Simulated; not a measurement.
# GeS: electron bands

Four layers of GeS, with a = 3.646 Å and b = 4.299 Å in the plane. The plot shows bands calculated with the PBE functional (a plane-wave cutoff of 420 eV and 12 × 12 × 1 k-points). Dots are the computed points. Zero is the top of the valence band.

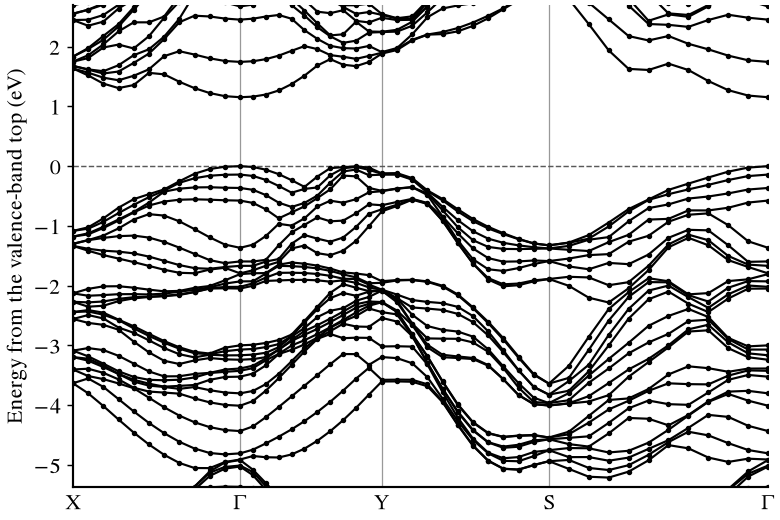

**Where on the path does the valence band peak?** At Γ. Another maximum, between Y and Γ (about 18 % of the way from Y), lies only 3 meV lower.

**Where does the lowest empty state lie?** At Γ.

**Is the gap on this path direct, and how large is it?** Direct, 1.15 eV.

Gaps from PBE tend to fall short of measured ones, often by a third or more. Spin–orbit coupling isn't included.

Run time: 1.7 min on 4 threads of Arm Neoverse V1, shared host (SCF and bands, PBE, GeS, 16 atoms, k-mesh 12×12×1, cutoff 420 eV).
